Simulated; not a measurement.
# λ, α²F and ρ(T) of BiPd (P6_3/mmc)

Wanted: the electron–phonon coupling λ, α²F(ω) and the phonon-limited resistivity of BiPd (P6_3/mmc), on meshes from cheap to dear.

Calculated with an electronic-structure code; DFT PBEsol, scalar-relativistic, plane waves, PAW; PAW set soft_1.

### 1. Starting point

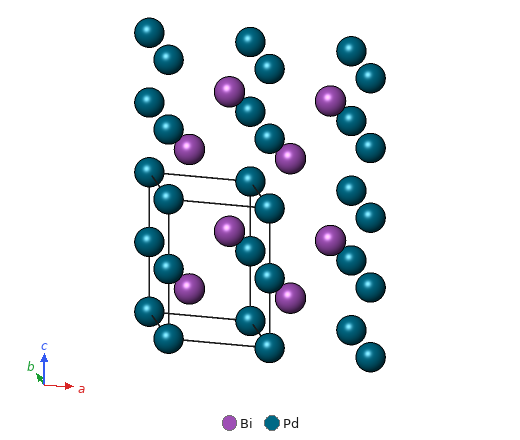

The starting structure, seen slightly off an axis (bismuth purple, palladium blue). 2×1×2 cells are drawn. Some periodic images of atoms are drawn too.

### 2. Relaxing cell and atoms

Lattice constant and positions set the bands and the force constants, so the cell is relaxed first.

input.yaml reads:

```yaml
crystal:
  lattice:
    - [4.23, 0.0, 0.0]
    - [-2.115, 3.663287458, 0.0]
    - [0.0, 0.0, 5.69]
  atoms:
    - { symbol: Bi, position: [0.3333333333, 0.6666666667, 0.25] }
    - { symbol: Bi, position: [0.6666666667, 0.3333333333, 0.75] }
    - { symbol: Pd, position: [0.0, 0.0, 0.0] }
    - { symbol: Pd, position: [0.0, 0.0, 0.5] }
kpoints:
  mp_grid: { grid: [9, 9, 6] }
hamiltonian:
  xc: pbesol
  pseudopotentials: { kind: paw, paw: { folder: soft_1 }, xc_functional: pbe }
scf:
  occupations: { method: gaussian, width: 0.1 }
output:
  forces: true
  stress: true
  eigenvalues: true
relax:
  adjacent_minimum: "off"
  f_tol: 0.005
  max_steps: 80
  cell: { stress_tol: 0.05 }
```

Launch:

```bash
$ dft run input.yaml --threads 16 --pin off --max-ram 92160MiB --backend cuda --events-out ev --progress --plain --runs-dir out --max-vram 78GiB
```

Numbers of over 12 decimals in the logs are rounded to 6 here.

Log:

```text
Engine: dft, aarch64-unknown-linux-gnu
Pseudopotentials: kind: paw
Pseudopotential: Bi, paw, valence charge 15, recommended cutoff 420 eV (normal), soft_1/Bi.paw
Pseudopotential: Pd, paw, valence charge 18, recommended cutoff 420 eV (normal), soft_1/Pd.paw
Functional definition: PBEsol
  exchange = pbesol_x
  correlation = pbesol_c
[...]
Crystal: 4 atoms, lattice volume = 88.171 Å³
Basis set: ecut = 420 eV, 1705 PW (Γ), exchange–correlation on 60×60×80 points (8 copies of the dense FFT grid, shifted against one another)
Bands: 40, of which v1, the nominal top of the filled ones, is band 33 counted from 1 (32 counted from 0)
Symmetry: 24 space group operations
Space group: P63/mmc (ITA 194), of the structure as read, at distance tolerance 4.5e-5 Å
k-points: 48 of 486
Non-local potential: Bi, projectors of the file, l = 0: 2, l = 1: 2, l = 2: 2, l = 3: 1
Non-local potential: Pd, projectors of the file, l = 0: 2, l = 1: 2, l = 2: 2, l = 3: 1
PAW form: soft (Blöchl's): semilocal exchange-correlation on the pseudo side does not see the compensation charge
PAW frozen core: Bi, regenerated for the run's functional, and the local potential with it (the file was generated under x = pbe(κ = 0.804, μ = 0.219515), c = pbe(β = 0.066725))
PAW frozen core: Pd, regenerated for the run's functional, and the local potential with it (the file was generated under x = pbe(κ = 0.804, μ = 0.219515), c = pbe(β = 0.066725))
PAW one-centre angular grid: Bi, 590 points (default); XC on 64 Gauss nodes
PAW one-centre angular grid: Pd, 590 points (default); XC on 64 Gauss nodes
Initial density: superposition of atomic densities (chi_scale 0.1, normalization cell, long waves kept (reshape's long-wave potential 0.00 eV rms))
Initial wavefunctions: pseudopotential atomic-orbital guess
[...]
Functional: x = pbesol(κ = 0.804, μ = 0.123457), c = pbesol(β = 0.046)
SCF iter   1: F=—  HF=-38309.255263 eV  |F-HF|=—  |Δ(HF+E_count)|=         —  Δρ=1.62e-1  dr2=3.37e1  ethr=3.10e-3  ⟨swp⟩=7.3  Hψ=7954  notcnv=0
preconditioner: auto → Kerker (q_TF=auto, 2.600 Å⁻¹)  [metal: Δε(μ)=0.029 eV  Ē_g=15.853 eV  σ=0.100 eV  W_gap=0.16  n_scr=22 (ndim 8)  ℏωp=28.0 eV  f_vac=0.000  D(μ)=3.18/eV (n_scr^D=22)]
SCF iter   2: F=—  HF=-38304.808875 eV  |F-HF|=—  |Δ(HF+E_count)|=    4.45e0  Δρ=6.76e-2  dr2=6.88e0  ethr=3.10e-3  ⟨swp⟩=3.0  Hψ=4308  notcnv=0  defer=48
[...]
SCF iter   9: F=-38303.630147 eV  HF=-38303.630147 eV  |F-HF|=9.12e-9  |Δ(HF+E_count)|=   5.99e-8  Δρ=5.25e-6  dr2=2.30e-8  ethr=1.52e-10  ⟨swp⟩=8.0  Hψ=8467  notcnv=0
SCF 1 converged in 9 iterations: F = -38303.630147 eV  dr2 = 2.30e-8
  greatest PAW one-centre occupation: 0.999 electrons in one spin orbital (limit 2), on the Pd atom at site 3 (counted from 0), in its partial waves of l = 0
relax step   1: F+E_penalty+E_count = -38303.63014659 eV  Δ(F+E_penalty+E_count) = +0.000e0 eV  max|allowed force component| = 1.156e-17 eV/Å  Δτ_max = 0.0000 Å  P = +0.203 GPa  Ω = 88.171 Å³  (9 SCF iters, dr2 threshold 1.00e-7 eV, accepted)
[...]
Crystal: 4 atoms, lattice volume = 88.647 Å³
Basis set: ecut = 420 eV, 1741 PW (Γ), exchange–correlation on 60×60×80 points (8 copies of the dense FFT grid, shifted against one another)
[...]
iter 1 solved again at ethr=1.11e-6 eV; its pass at ethr=3.10e-3 eV (dr2=7.31e-4 eV) is discarded
SCF iter   1: F=—  HF=-38303.632764 eV  |F-HF|=—  |Δ(HF+E_count)|=         —  Δρ=1.24e-3  dr2=9.31e-4  ethr=1.11e-6  ⟨swp⟩=2.1  Hψ=10109  notcnv=0
preconditioner: auto → LDOS  [metal: Δε(μ)=0.017 eV  Ē_g=15.823 eV  σ=0.100 eV  W_gap=0.09  n_scr=22 (ndim 8)  ℏωp=27.9 eV  f_vac=0.013  D(μ)=2.72/eV (n_scr^D=22)  β→1.0]
SCF iter   2: F=—  HF=-38303.632710 eV  |F-HF|=—  |Δ(HF+E_count)|=   5.44e-5  Δρ=3.46e-4  dr2=5.44e-5  ethr=1.11e-6  ⟨swp⟩=2.1  Hψ=3339  notcnv=0
[...]
SCF iter   5: F=-38303.632777 eV  HF=-38303.632777 eV  |F-HF|=4.83e-8  |Δ(HF+E_count)|=   4.50e-7  Δρ=1.14e-5  dr2=7.49e-8  ethr=6.06e-10  ⟨swp⟩=5.1  Hψ=8468  notcnv=0
SCF 2 converged in 5 iterations: F = -38303.632777 eV  dr2 = 7.49e-8
relax step   2: F+E_penalty+E_count = -38303.63277674 eV  Δ(F+E_penalty+E_count) = -2.630e-3 eV  max|allowed force component| = 4.626e-17 eV/Å  Δτ_max = 0.0000 Å  P = -0.366 GPa  Ω = 88.647 Å³  energy of the carried Pulay correction = -6.478e-5 eV  (5 SCF iters, dr2 threshold 4.00e-7 eV, accepted)
[...]
Crystal: 4 atoms, lattice volume = 88.021 Å³
[...]
iter 1 solved again at ethr=3.37e-6 eV; its pass at ethr=3.10e-3 eV (dr2=2.22e-3 eV) is discarded
[...]
SCF iter   5: F=-38303.632773 eV  HF=-38303.632773 eV  |F-HF|=1.69e-8  |Δ(HF+E_count)|=   2.93e-7  Δρ=6.08e-6  dr2=3.20e-8  ethr=6.06e-10  ⟨swp⟩=5.0  Hψ=9360  notcnv=0
SCF 3 converged in 5 iterations: F = -38303.632773 eV  dr2 = 3.20e-8
relax step   3: F+E_penalty+E_count = -38303.63277252 eV  Δ(F+E_penalty+E_count) = +4.217e-6 eV  max|allowed force component| = 5.089e-17 eV/Å  Δτ_max = 0.0000 Å  P = +0.375 GPa  Ω = 88.021 Å³  energy of the carried Pulay correction = +2.479e-5 eV  (5 SCF iters, dr2 threshold 4.00e-7 eV, rejected (line search))
[...]
relax step   4: F+E_penalty+E_count = -38303.63335935 eV  Δ(F+E_penalty+E_count) = -5.826e-4 eV  max|allowed force component| = 2.776e-17 eV/Å  Δτ_max = 0.0000 Å  P = -0.004 GPa  Ω = 88.337 Å³  energy of the carried Pulay correction = -2.056e-5 eV  (7 SCF iters, accepted)
[...]
iter 1 solved again at ethr=1.00e-8 eV; its pass at ethr=3.10e-3 eV (dr2=6.61e-6 eV) is discarded
SCF iter   1: F=—  HF=-38303.633327 eV  |F-HF|=—  |Δ(HF+E_count)|=         —  Δρ=7.47e-5  dr2=1.18e-7  ethr=1.00e-8  ⟨swp⟩=3.8  Hψ=13703  notcnv=0
[...]
SCF iter   2: F=—  HF=-38303.633368 eV  |F-HF|=—  |Δ(HF+E_count)|=   4.11e-5  Δρ=2.07e-6  dr2=1.44e-9  ethr=1.78e-10  ⟨swp⟩=2.5  Hψ=3001  notcnv=0
SCF iter   3: F=—  HF=-38303.633368 eV  |F-HF|=—  |Δ(HF+E_count)|=  6.04e-10  Δρ=7.55e-7  dr2=2.25e-10  ethr=1.00e-12  ⟨swp⟩=7.2  Hψ=9213  notcnv=0
SCF iter   4: F=-38303.633368 eV  HF=-38303.633368 eV  |F-HF|=2.18e-11  |Δ(HF+E_count)|=  4.37e-11  Δρ=1.49e-7  dr2=8.18e-12  ethr=1.00e-12  ⟨swp⟩=4.0  Hψ=6000  notcnv=0
SCF 5 converged in 4 iterations: F = -38303.633368 eV  dr2 = 8.18e-12
relax step   5: F+E_penalty+E_count = -38303.63336794 eV  Δ(F+E_penalty+E_count) = -8.587e-6 eV  max|allowed force component| = 1.850e-17 eV/Å  Δτ_max = 0.0000 Å  P = -0.004 GPa  Ω = 88.337 Å³  stress off target by 1.08e-2 GPa  SCF on the basis re-selected at this cell (its energy is not comparable with the rows above)  (4 SCF iters)
basis re-selected at this cell: Δ(F+E_penalty+E_count) = -8.587e-6 eV, ΔP = -0.000 GPa vs the last step (what re-selecting the basis moved, of the pressure what is left beyond the Pulay correction that the steps carried, after the strain that the cell walked since its last selection, with what the two solves' SCF thresholds leave and, on support functions, any second-order correction that the steps lacked; it is no m [...]
SCF converged after 4 iterations
Free energy (F): -38303.633368 eV
Harris-Foulkes:  -38303.633368 eV  (|F-HF|=2.18e-11)
Internal energy: -38303.619748 eV  (E = F + TS)
E sigma→0 (E₀):  -38303.626558 eV
Entropy (-TS):   -0.013620 eV (-3.405 meV/atom)
Fermi energy:    14.820922 eV
--- Per-component energies (eV) ---
  E_band       = -539.629039
  E_kinetic    = 1411.814428
  E_local      = -7224.647311  (includes V_loc(G=0)·N_el)
  E_nonlocal   = 1567.649423
  E_hartree    = 2884.379679
  E_xc         = -577.018745
  E_vxc        = -612.783327  (∫ρ·V_xc dr)
  E_paw        = -28513.316359  (= ΣΔE_a)
  E_vpaw       = -1450.422604  (= ΣTr[D̂ρ^β])
  E_aug_tail   = 0.000839  (compensation charges beyond the density's cutoff)
  E_ewald      = -7853.266342
  E_core_change = 0.784639  (= ΣΔE_core)
  E_smearing   = -0.013620  (= −TS)
  E_closure    = 0.000000  (closes the sum)
  Σ components = -38303.633368   (vs F -38303.633368, Δ=0.00e0)
--- Forces (eV/Å), atoms counted from 1 ---
  atom   1  Bi    -0.00000000    -0.00000000     0.00000000
  atom   2  Bi    -0.00000000     0.00000000     0.00000000
  atom   3  Pd     0.00000000     0.00000000     0.00000000
  atom   4  Pd     0.00000000     0.00000000     0.00000000
  max |Σ_I F_I| component: 1.85e-17 eV/Å
--- Stress (GPa, compression-positive) ---
       -0.000698       0.000000       0.000000
        0.000000      -0.000698       0.000000
        0.000000       0.000000      -0.010778
  P = ⅓ Tr σ = -0.0041 GPa (-0.041 kbar)
--- Band table (eV; the first three rows and the last of 48) ---
  k-point 0: bands = [... 29 lower, 12.8589, 14.9904, 15.6790, 15.6790, 17.6800, 17.9358, 17.9358, 17.9720, ... 3 higher]
  k-point 1: bands = [... 29 lower, 12.6708, 14.6248, 15.9686, 15.9686, 16.6295, 17.8699, 17.8699, 18.0792, ... 3 higher]
  k-point 2: bands = [... 29 lower, 12.3089, 14.0021, 15.1118, 16.5906, 16.5906, 17.6446, 17.6446, 18.9846, ... 3 higher]
  k-point 47: bands = [... 29 lower, 12.0095, 12.7184, 12.7184, 13.2756, 13.2756, 18.9752, 18.9752, 21.1401, ... 3 higher]
--- Relaxed structure (4 steps of the walk, 3 accepted, 1 SCFs on fresh bases) ---
  F+E_penalty+E_count = -38303.63336794 eV   max|allowed force component| = 1.850e-17 eV/Å   (the final SCF, on the basis selected at the relaxed cell)
  cell:  # Å, volume = 88.3366 Å³
    - [4.258540, 0.0, 0.0]
    - [-2.129270, 3.688004, 0.0]
    - [0.0, 0.0, 5.624560]
  atoms:
    - { symbol: Bi, position: [0.333333, 0.666667, 0.25] }
    - { symbol: Bi, position: [0.666667, 0.333333, 0.750000] }
    - { symbol: Pd, position: [0, 0, 0] }
    - { symbol: Pd, position: [0, 0, 0.5] }
```

It took 3.9 s on 1 × NVIDIA GB200 with 16 threads of Arm Neoverse V2, shared host; peak memory 1.1 GiB.

The steps of the relaxation:

```
step  energy less that of the first step (eV)  largest force component (eV/Å)  pressure (GPa)  volume (Å³)
   1                                   0.0000                          0.0000            0.20        88.17
   2                                  -0.0026                          0.0000           -0.37        88.65
   3                                  -0.0026                          0.0000            0.38        88.02
   4                                  -0.0032                          0.0000            0.00        88.34
  5*                                  -0.0032                          0.0000            0.00        88.34
```

Relaxation steps marked * repeat the geometry before them on a plane-wave basis chosen anew for their cell, so energy and pressure can jump there. Relaxation step 3 was tried and not accepted.

Forces are held to the 24 operations that the run works with; a distortion that breaks them can't arise in this run.

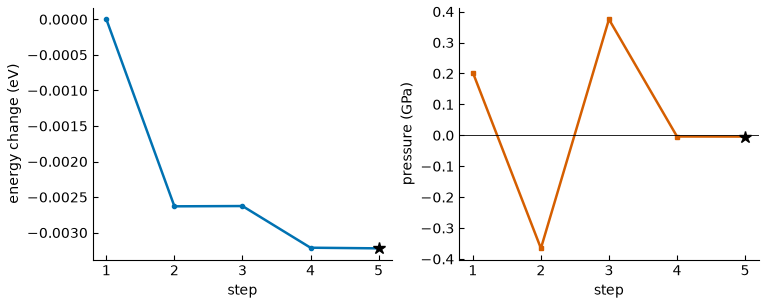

Energy and pressure along the relaxation. Stars mark steps on a basis chosen anew.

```
conventional cell, symmetrised  before  after  change
                         a (Å)   4.230  4.259  +0.7 %
                         b (Å)   4.230  4.259  +0.7 %
                         c (Å)   5.690  5.625  -1.2 %
              volume (Å³/atom)   22.04  22.08  +0.2 %
```

The relaxed structure:

```xyz
4
Lattice="4.2585 0.0000 0.0000 -2.1293 3.6880 0.0000 0.0000 0.0000 5.6246" Properties=species:S:1:pos:R:3 pbc="T T T"
Bi    0.0000    2.4587    1.4061
Bi    2.1293    1.2293    4.2184
Pd    0.0000    0.0000    0.0000
Pd    0.0000    0.0000    2.8123
```

This step gave:

```yaml
pressure: -0.004058 GPa
volume_per_atom: 22.08 Å³/atom
metallic_on_mesh: yes
gap_on_the_k_mesh: 0 eV
```

The largest force is now zero by symmetry and the largest stress component 0.011 GPa.

### 3. Tight relaxation

No force is left; the cell is relaxed once more with another smearing and tight thresholds.

input.yaml, the sections that differ from step 2:

```yaml
crystal:
  lattice:
    - [4.2585400365, 0.0, 0.0]
    - [-2.1292700182, 3.6880038546, 0.0]
    - [0.0, 0.0, 5.6245604995]
  atoms:
    - { symbol: Bi, position: [0.3333333333, 0.6666666667, 0.25] }
    - { symbol: Bi, position: [0.6666666667, 0.3333333333, 0.75] }
    - { symbol: Pd, position: [0.0, 0.0, 0.0] }
    - { symbol: Pd, position: [0.0, 0.0, 0.5] }
scf:
  occupations: { method: methfessel_paxton, width: 0.2 }
relax:
  adjacent_minimum: "off"
  f_tol: 0.001
  max_steps: 60
  cell: { stress_tol: 0.01 }
# kpoints, hamiltonian, output: as in step 2
```

Log:

```text
[the first part of the log is left out]
  E_aug_tail   = 0.000838  (compensation charges beyond the density's cutoff)
  E_ewald      = -7854.035602
  E_core_change = 0.784639  (= ΣΔE_core)
  E_smearing   = -0.001132  (= −TS)
  E_closure    = 0.000000  (closes the sum)
  Σ components = -38303.628424   (vs F -38303.628424, Δ=0.00e0)
[...]
--- Stress (GPa, compression-positive) ---
       -0.000450      -0.000000       0.000000
       -0.000000      -0.000450       0.000000
        0.000000       0.000000       0.001439
  P = ⅓ Tr σ = 0.0002 GPa (0.002 kbar)
--- Band table (eV; the first three rows and the last of 48) ---
[...]
--- Relaxed structure (3 steps of the walk, 2 accepted, 1 SCFs on fresh bases) ---
[...]
cell:  # Å, volume = 88.3117 Å³
    - [4.258021, -2.8863936420355146e-11, 0.0]
    - [-2.129011, 3.687554, 0.0]
    - [0.0, 0.0, 5.624343]
  atoms:
    - { symbol: Bi, position: [0.333333, 0.666667, 0.25] }
    - { symbol: Bi, position: [0.666667, 0.333333, 0.75] }
    - { symbol: Pd, position: [0, 0, 0.0] }
    - { symbol: Pd, position: [0, 0, 0.5] }
```

Run time: 2.8 s. Hardware: 1 × NVIDIA GB200 with 16 threads; peak memory 1.2 GiB.

Little changed from the start: no atom moved by 0.005 Å and no cell edge by 0.1 %.

This step gave:

* pressure: 1.80e-4 GPa

The largest force is now zero by symmetry and the largest stress component 0.0014 GPa, small enough for phonons.

[end of part 1 of 3]

[Logs are printed without paths, hosts, clocks, repeated set-up lines and the standing remarks that a program may print on its own settings, such as how far it seeks lower states.]

[Hosts, paths, dates, database ids (printed as entryN), source tags and the programs' standing remarks are cut or masked in the printed files.]
